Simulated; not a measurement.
# Geometry relaxation, with input and output: Ta8HN8 (part 1 of 2)

Ta8HN8 (defect cell, 17 atoms in the cell), computed with DFT PBE, scalar-relativistic, plane waves, PAW, no spin polarisation.

The structure derives from an entry of the Crystallography Open Database. It belongs to a series of runs on one base structure; here: H interstitial, charge +0, atoms relaxed. Figures and captions count atoms from 1; the log counts them from 0 in places.

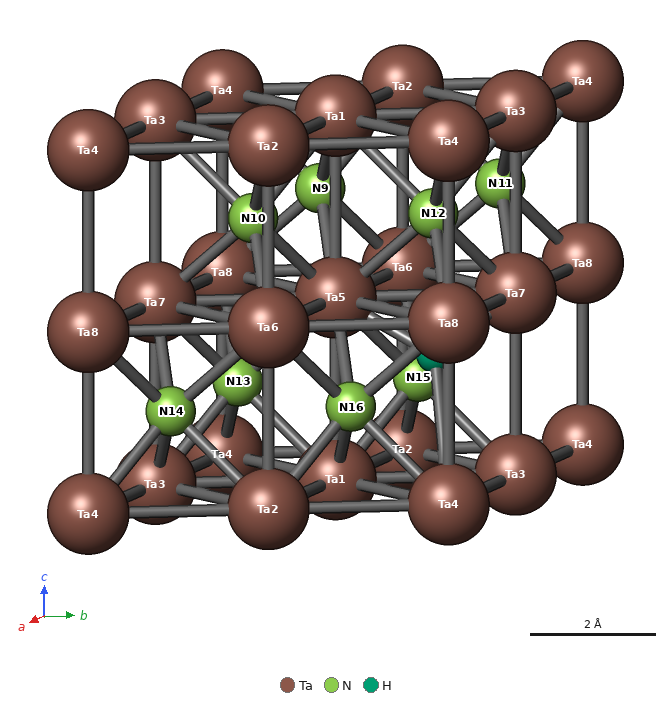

Figure 1. The input geometry (ball-and-stick view of the cell of the calculation, seen slightly off an axis; atoms are numbered from 1 in the order of the input). An atom can appear more than once, as a periodic image.

**Input**
```yaml
crystal:
  lattice:
    - [2.9171012907, -5.0525676462, 0.0]
    - [-5.8342025813, 0.0, 0.0]
    - [0.0, 0.0, -5.914845506]
  atoms:
    - { symbol: Ta, position: [0.5, 0.5, 0.0] }
    - { symbol: Ta, position: [1.0, 0.5, 0.0] }
    - { symbol: Ta, position: [0.5, 1.0, 0.0] }
    - { symbol: Ta, position: [1.0, 1.0, 0.0] }
    - { symbol: Ta, position: [0.5, 0.5, 0.5] }
    - { symbol: Ta, position: [1.0, 0.5, 0.5] }
    - { symbol: Ta, position: [0.5, 1.0, 0.5] }
    - { symbol: Ta, position: [1.0, 1.0, 0.5] }
    - { symbol: "N", position: [0.1666666667, 0.3333333333, 0.75] }
    - { symbol: "N", position: [0.6666666667, 0.3333333333, 0.75] }
    - { symbol: "N", position: [0.1666666667, 0.8333333333, 0.75] }
    - { symbol: "N", position: [0.6666666667, 0.8333333333, 0.75] }
    - { symbol: "N", position: [0.3333333333, 0.1666666667, 0.25] }
    - { symbol: "N", position: [0.8333333333, 0.1666666667, 0.25] }
    - { symbol: "N", position: [0.3333333333, 0.6666666667, 0.25] }
    - { symbol: "N", position: [0.8333333333, 0.6666666667, 0.25] }
    - { symbol: H, position: [0.6764291883, 0.8415181289, 0.3627980511] }
basis:
  ecutwfc: 420
  xc_grid: 2
kpoints:
  mp_grid: { grid: [5, 5, 4], shift: [0.0, 0.0, 0.5] }
hamiltonian:
  xc: pbe
scf:
  occupations: { method: gaussian, width: 0.1 }
output:
  forces: true
  stress: false
  eigenvalues: true
relax:
  adjacent_minimum: "off"
  f_tol: 0.02
  max_steps: 60
```

Machine: 4 threads of Intel Xeon (Granite Rapids), 32 GiB of memory available, shared host.

Launched with:
```bash
dft run input.yaml --threads 4 --pin off --max-ram 10240MiB --backend cpu --events-out ev --progress --plain --runs-dir out
```

**The program's output**
```
Engine: dft, x86_64-unknown-linux-gnu
Pseudopotentials: kind: paw
Pseudopotential: Ta, paw, valence charge 13, recommended cutoff 420 eV (normal), Ta.paw
Pseudopotential: N, paw, valence charge 5, recommended cutoff 420 eV (normal), N.paw
Pseudopotential: H, paw, valence charge 1, recommended cutoff 420 eV (normal), H.paw
Functional definition: PBE
  parameter kappa = 0.804
  parameter beta = 0.06672455060314922
  exchange = pbe_x(kappa = kappa, mu = beta*pi^2/3)
  correlation = pbe_c(beta = beta)
Crystal: 17 atoms, lattice volume = 174.356 Å³
Basis set: ecut = 420 eV, 3391 PW (Γ), exchange–correlation on 80×80×80 points (8 copies of the dense FFT grid, shifted against one another)
Bands: 90, of which v1, the nominal top of the filled ones, is band 73 counted from 1 (72 counted from 0)
Symmetry: 1 space group operations
Space group: P1 (ITA 1), of the structure as read, at distance tolerance 5.6e-5 Å
k-points: 50 of 100 (time reversal used)
Non-local potential: Ta, projectors of the file, l = 0: 3, l = 1: 2, l = 2: 2, l = 3: 1
Non-local potential: N, projectors of the file, l = 0: 2, l = 1: 2, l = 2: 1
Non-local potential: H, projectors of the file, l = 0: 2, l = 1: 1
PAW form: soft (Blöchl's): semilocal exchange-correlation on the pseudo side does not see the compensation charge
PAW one-centre angular grid: Ta, 590 points (default); XC on 64 Gauss nodes
PAW one-centre angular grid: N, 110 points (default); XC on 64 Gauss nodes
PAW one-centre angular grid: H, 110 points (default); XC on 64 Gauss nodes
Initial density: superposition of atomic densities (neutral atoms: chi_scale 0, normalization atom), corrected by the library's trained network
Initial wavefunctions: pseudopotential atomic-orbital guess
Functional: x = pbe(κ = 0.804, μ = 0.2195149727645171), c = pbe(β = 0.06672455060314922)
SCF iter   1: F=—  HF=-82558.882408 eV  |F-HF|=—  |Δ(HF+E_count)|=         —  Δρ=9.27e-3  dr2=2.10e-1  ethr=1.77e-3  ⟨swp⟩=5.2  Hψ=17260  notcnv=0  defer=14
preconditioner: auto → Kerker (q_TF=auto, 2.646 Å⁻¹)  [metal: Δε(μ)=0.024 eV  Ē_g=9.552 eV  σ=0.100 eV  W_gap=0.14  n_scr=58 (ndim 8)  ℏωp=25.3 eV  f_vac=0.000  D(μ)=5.31/eV (n_scr^D=28)]
SCF iter   2: F=—  HF=-82558.853901 eV  |F-HF|=—  |Δ(HF+E_count)|=   2.85e-2  Δρ=4.98e-3  dr2=4.91e-2  ethr=1.45e-4  ⟨swp⟩=1.2  Hψ=5219  notcnv=0  defer=19
SCF iter   3: F=—  HF=-82558.843561 eV  |F-HF|=—  |Δ(HF+E_count)|=   1.03e-2  Δρ=1.71e-3  dr2=8.06e-3  ethr=3.38e-5  ⟨swp⟩=2.0  Hψ=5633  notcnv=0  defer=19
SCF iter   4: F=—  HF=-82558.841705 eV  |F-HF|=—  |Δ(HF+E_count)|=   1.86e-3  Δρ=5.05e-4  dr2=5.28e-4  ethr=5.56e-6  ⟨swp⟩=2.0  Hψ=6073  notcnv=0  defer=19
SCF iter   5: F=—  HF=-82558.841611 eV  |F-HF|=—  |Δ(HF+E_count)|=   9.45e-5  Δρ=2.00e-4  dr2=1.05e-4  ethr=3.64e-7  ⟨swp⟩=2.0  Hψ=6044  notcnv=0  defer=19
SCF iter   6: F=-82558.841597 eV  HF=-82558.841602 eV  |F-HF|=5.68e-6  |Δ(HF+E_count)|=   8.25e-6  Δρ=5.47e-5  dr2=8.72e-6  ethr=6.90e-9  ⟨swp⟩=10.2  Hψ=21946  notcnv=0
SCF 1 converged in 6 iterations: F = -82558.841597 eV  dr2 = 8.72e-6
  greatest PAW one-centre occupation: 0.999 electrons in one spin orbital (limit 2), on the Ta atom at site 7 (counted from 0), in its partial waves of l = 0
relax step   1: F+E_penalty+E_count = -82558.84159682 eV  Δ(F+E_penalty+E_count) = +0.000e0 eV  max|allowed force component| = 9.048e-1 eV/Å  Δτ_max = 0.0000 Å  (6 SCF iters, dr2 threshold 1.00e-5 eV, accepted)
Initial density: handed on by an earlier stage of this run
Initial wavefunctions: those handed on with the density
iter 1 solved again at ethr=1.63e-4 eV; its pass at ethr=3.10e-3 eV (dr2=2.36e-1 eV) is discarded
SCF iter   1: F=—  HF=-82559.134446 eV  |F-HF|=—  |Δ(HF+E_count)|=         —  Δρ=9.60e-3  dr2=2.37e-1  ethr=1.63e-4  ⟨swp⟩=1.1  Hψ=13597  notcnv=0  defer=481
preconditioner: auto → Kerker (q_TF=auto, 2.646 Å⁻¹)  [metal: Δε(μ)=0.050 eV  Ē_g=9.542 eV  σ=0.100 eV  W_gap=0.27  n_scr=58 (ndim 8)  ℏωp=25.3 eV  f_vac=0.000  D(μ)=5.17/eV (n_scr^D=28)]
SCF iter   2: F=—  HF=-82559.102202 eV  |F-HF|=—  |Δ(HF+E_count)|=   3.22e-2  Δρ=5.36e-3  dr2=6.65e-2  ethr=1.63e-4  ⟨swp⟩=1.9  Hψ=4278  notcnv=0  defer=481
SCF iter   3: F=—  HF=-82559.086088 eV  |F-HF|=—  |Δ(HF+E_count)|=   1.61e-2  Δρ=1.22e-3  dr2=4.88e-3  ethr=4.58e-5  ⟨swp⟩=2.0  Hψ=5646  notcnv=0  defer=481
SCF iter   4: F=—  HF=-82559.085098 eV  |F-HF|=—  |Δ(HF+E_count)|=   9.90e-4  Δρ=4.01e-4  dr2=2.71e-4  ethr=3.37e-6  ⟨swp⟩=2.0  Hψ=6043  notcnv=0  defer=481
SCF iter   5: F=—  HF=-82559.085054 eV  |F-HF|=—  |Δ(HF+E_count)|=   4.39e-5  Δρ=1.44e-4  dr2=4.68e-5  ethr=3.53e-8  ⟨swp⟩=11.6  Hψ=23518  notcnv=0
SCF iter   6: F=-82559.085046 eV  HF=-82559.085047 eV  |F-HF|=8.80e-7  |Δ(HF+E_count)|=   6.64e-6  Δρ=2.93e-5  dr2=2.03e-6  ethr=3.23e-8  ⟨swp⟩=6.0  Hψ=16790  notcnv=0
SCF 2 converged in 6 iterations: F = -82559.085046 eV  dr2 = 2.03e-6
relax step   2: F+E_penalty+E_count = -82559.08504637 eV  Δ(F+E_penalty+E_count) = -2.434e-1 eV  max|allowed force component| = 8.225e-1 eV/Å  Δτ_max = 0.1412 Å  (6 SCF iters, dr2 threshold 5.12e-5 eV, accepted)
SCF iter   1: F=—  HF=-82559.147954 eV  |F-HF|=—  |Δ(HF+E_count)|=         —  Δρ=4.81e-3  dr2=8.60e-2  ethr=3.52e-4  ⟨swp⟩=3.5  Hψ=8232  notcnv=0  defer=488
preconditioner: auto → Kerker (q_TF=auto, 2.646 Å⁻¹)  [metal: Δε(μ)=0.081 eV  Ē_g=9.534 eV  σ=0.100 eV  W_gap=0.43  n_scr=58 (ndim 8)  ℏωp=25.3 eV  f_vac=0.000  D(μ)=4.55/eV (n_scr^D=28)]
SCF iter   2: F=—  HF=-82559.137604 eV  |F-HF|=—  |Δ(HF+E_count)|=   1.03e-2  Δρ=2.45e-3  dr2=1.84e-2  ethr=5.93e-5  ⟨swp⟩=1.1  Hψ=5209  notcnv=0  defer=479
SCF iter   3: F=—  HF=-82559.133824 eV  |F-HF|=—  |Δ(HF+E_count)|=   3.78e-3  Δρ=7.81e-4  dr2=2.68e-3  ethr=1.27e-5  ⟨swp⟩=2.3  Hψ=5977  notcnv=0  defer=479
SCF iter   4: F=—  HF=-82559.133213 eV  |F-HF|=—  |Δ(HF+E_count)|=   6.11e-4  Δρ=2.69e-4  dr2=1.58e-4  ethr=1.85e-6  ⟨swp⟩=2.0  Hψ=5831  notcnv=0  defer=479
SCF iter   5: F=—  HF=-82559.133184 eV  |F-HF|=—  |Δ(HF+E_count)|=   2.89e-5  Δρ=1.04e-4  dr2=3.53e-5  ethr=2.92e-8  ⟨swp⟩=11.0  Hψ=22138  notcnv=0
SCF iter   6: F=-82559.133177 eV  HF=-82559.133179 eV  |F-HF|=1.99e-6  |Δ(HF+E_count)|=   4.90e-6  Δρ=2.49e-5  dr2=2.82e-6  ethr=2.43e-8  ⟨swp⟩=6.0  Hψ=16759  notcnv=0
SCF 3 converged in 6 iterations: F = -82559.133177 eV  dr2 = 2.82e-6
  greatest PAW one-centre occupation: 0.999 electrons in one spin orbital (limit 2), on the Ta atom at site 1 (counted from 0), in its partial waves of l = 0
relax step   3: F+E_penalty+E_count = -82559.13317694 eV  Δ(F+E_penalty+E_count) = -4.813e-2 eV  max|allowed force component| = 3.643e-1 eV/Å  Δτ_max = 0.0561 Å  (6 SCF iters, dr2 threshold 4.23e-5 eV, accepted)
SCF iter   1: F=—  HF=-82559.145412 eV  |F-HF|=—  |Δ(HF+E_count)|=         —  Δρ=2.02e-3  dr2=1.51e-2  ethr=6.82e-5  ⟨swp⟩=2.0  Hψ=7660  notcnv=0  defer=327
preconditioner: auto → Kerker (q_TF=auto, 2.646 Å⁻¹)  [metal: Δε(μ)=0.051 eV  Ē_g=9.529 eV  σ=0.100 eV  W_gap=0.27  n_scr=58 (ndim 8)  ℏωp=25.3 eV  f_vac=0.000  D(μ)=4.74/eV (n_scr^D=28)]
SCF iter   2: F=—  HF=-82559.143154 eV  |F-HF|=—  |Δ(HF+E_count)|=   2.26e-3  Δρ=1.10e-3  dr2=4.64e-3  ethr=1.04e-5  ⟨swp⟩=1.0  Hψ=5200  notcnv=0  defer=324
SCF iter   3: F=—  HF=-82559.141875 eV  |F-HF|=—  |Δ(HF+E_count)|=   1.28e-3  Δρ=3.33e-4  dr2=4.45e-4  ethr=3.20e-6  ⟨swp⟩=2.0  Hψ=5656  notcnv=0  defer=324
SCF iter   4: F=—  HF=-82559.141773 eV  |F-HF|=—  |Δ(HF+E_count)|=   1.02e-4  Δρ=1.02e-4  dr2=1.61e-5  ethr=3.07e-7  ⟨swp⟩=2.0  Hψ=5957  notcnv=0  defer=324
SCF iter   5: F=-82559.141769 eV  HF=-82559.141771 eV  |F-HF|=2.17e-6  |Δ(HF+E_count)|=   1.48e-6  Δρ=3.76e-5  dr2=3.41e-6  ethr=1.11e-8  ⟨swp⟩=10.6  Hψ=19579  notcnv=0
SCF 4 converged in 5 iterations: F = -82559.141769 eV  dr2 = 3.41e-6
relax step   4: F+E_penalty+E_count = -82559.14176927 eV  Δ(F+E_penalty+E_count) = -8.592e-3 eV  max|allowed force component| = 5.200e-2 eV/Å  Δτ_max = 0.0154 Å  (5 SCF iters, dr2 threshold 2.60e-5 eV, accepted)
SCF iter   1: F=—  HF=-82559.142163 eV  |F-HF|=—  |Δ(HF+E_count)|=         —  Δρ=3.38e-4  dr2=3.15e-4  ethr=3.77e-6  ⟨swp⟩=2.0  Hψ=7215  notcnv=0
preconditioner: auto → Kerker (q_TF=auto, 2.646 Å⁻¹)  [metal: Δε(μ)=0.047 eV  Ē_g=9.530 eV  σ=0.100 eV  W_gap=0.25  n_scr=58 (ndim 8)  ℏωp=25.3 eV  f_vac=0.000  D(μ)=4.81/eV (n_scr^D=28)]
SCF iter   2: F=—  HF=-82559.142119 eV  |F-HF|=—  |Δ(HF+E_count)|=   4.35e-5  Δρ=1.79e-4  dr2=8.55e-5  ethr=2.17e-7  ⟨swp⟩=1.0  Hψ=5200  notcnv=0
SCF iter   3: F=—  HF=-82559.142159 eV  |F-HF|=—  |Δ(HF+E_count)|=   3.97e-5  Δρ=5.03e-5  dr2=1.02e-5  ethr=5.89e-8  ⟨swp⟩=2.0  Hψ=5624  notcnv=0
SCF iter   4: F=—  HF=-82559.142157 eV  |F-HF|=—  |Δ(HF+E_count)|=   2.10e-6  Δρ=1.61e-5  dr2=4.42e-7  ethr=7.01e-9  ⟨swp⟩=2.0  Hψ=5695  notcnv=0
SCF iter   5: F=-82559.142157 eV  HF=-82559.142157 eV  |F-HF|=6.30e-8  |Δ(HF+E_count)|=   6.56e-8  Δρ=5.99e-6  dr2=9.19e-8  ethr=6.90e-11  ⟨swp⟩=8.6  Hψ=17642  notcnv=0
SCF 5 converged in 5 iterations: F = -82559.142157 eV  dr2 = 9.19e-8
relax step   5: F+E_penalty+E_count = -82559.14215683 eV  Δ(F+E_penalty+E_count) = -3.876e-4 eV  max|allowed force component| = 7.840e-3 eV/Å  Δτ_max = 0.0044 Å  (5 SCF iters, accepted)
```

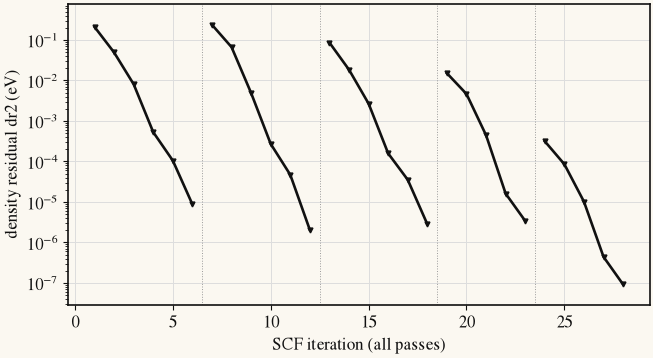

Figure 2. Convergence of the self-consistent field: density residual dr2 against the SCF iteration. The dotted lines part the SCF passes of the relaxation: geometry steps, rejected trials and re-solves on a re-selected basis. The 5 passes take 5 to 6 iterations each, 28 in all.

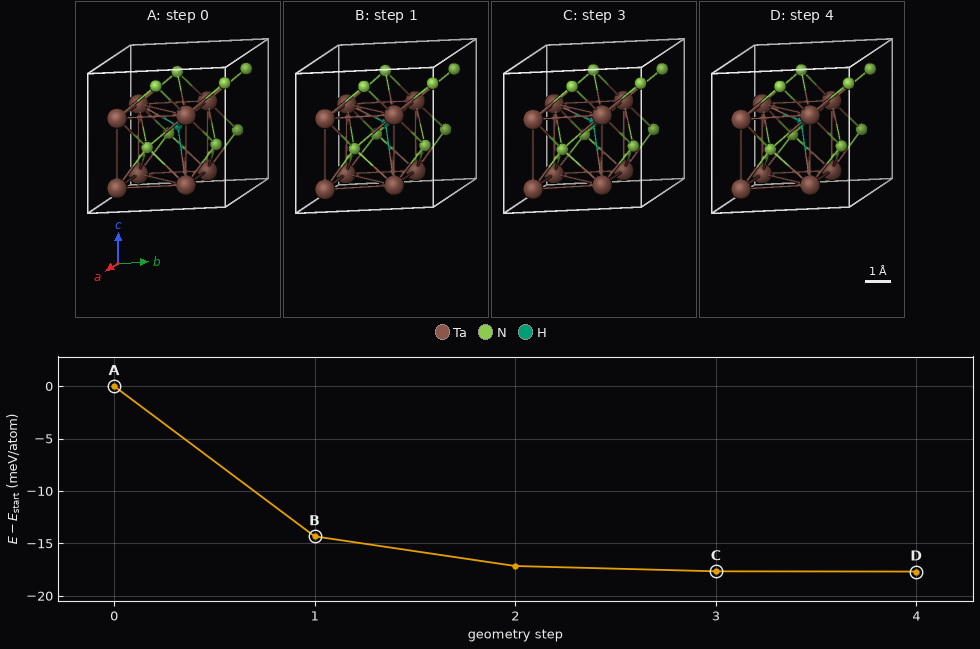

Figure 3. Frames of the relaxation (ball-and-stick view of the cell of the calculation (origin shifted), seen slightly off an axis) above the curves, on which the letters mark them (the first geometry is step 0 here and step 1 in the log).

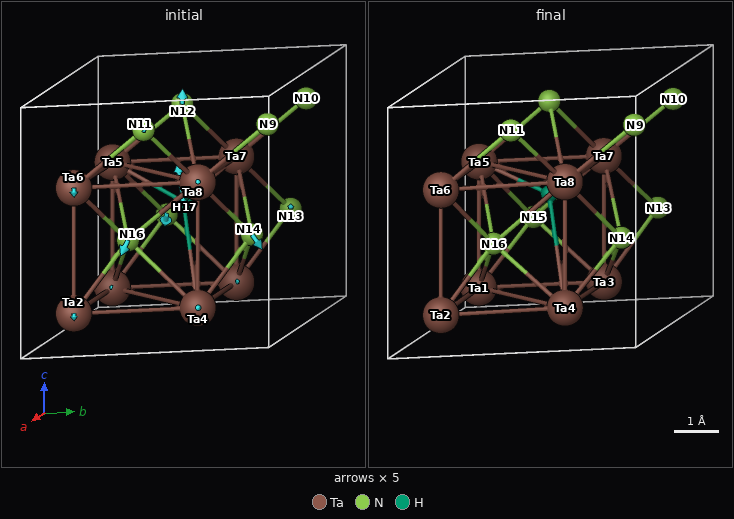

Figure 4. Before (left) and after (right) the relaxation, at one scale (ball-and-stick view of the cell of the calculation (origin shifted), seen slightly off an axis). The teal arrows give the displacements, magnified 5 times. Over 4 geometry steps the energy falls by 17.7 meV per atom. Largest force component: 0.9 eV/Å at the start, 0.0078 eV/Å at the end. H17 moves most: 0.19 Å. By element the largest moves are H 0.19 Å, N 0.09 Å, Ta 0.05 Å. The cell stays as it was. Among the contacts that change: Ta4–H17 2.698 → 2.878 Å, Ta5–H17 1.907 → 1.813 Å, Ta5–N15 2.241 → 2.319 Å, Ta7–H17 1.877 → 1.813 Å. Among the angles that change: Ta5–H17–Ta7 100.8° → 108.1°, Ta5–H17–Ta8 102.8° → 108.1°, Ta4–H17–Ta7 129.6° → 124.3°. (Atoms are counted from 1 in the order of the input.)

```
SCF converged after 5 iterations
Free energy (F): -82559.142157 eV
Harris-Foulkes:  -82559.142157 eV  (|F-HF|=6.30e-8)
Internal energy: -82559.118124 eV  (E = F + TS)
E sigma→0 (E₀):  -82559.130140 eV
Entropy (-TS):   -0.024033 eV (-1.414 meV/atom)
Fermi energy:    20.260542 eV
--- Per-component energies (eV) ---
  E_band       = -415.285872
  E_kinetic    = 4015.862040
  E_local      = -4832.234220  (includes V_loc(G=0)·N_el)
  E_nonlocal   = 483.413178
  E_hartree    = 1626.674668
  E_xc         = -2250.184312
  E_vxc        = -2272.912397  (∫ρ·V_xc dr)
  E_paw        = -68195.001054  (= ΣΔE_a)
  E_vpaw       = -1062.763415  (= ΣTr[D̂ρ^β])
  E_aug_tail   = 0.000484  (compensation charges beyond the density's cutoff)
  E_ewald      = -13407.648909
  E_smearing   = -0.024033  (= −TS)
  E_closure    = 0.000000  (closes the sum)
  Σ components = -82559.142157   (vs F -82559.142157, Δ=0.00e0)
```

Timing: the PBE relaxation behind this (17 atoms in its input) took 57 s on 4 threads of Intel Xeon 6975P-C (Granite Rapids). The machine was shared with other jobs. The program was a development build.
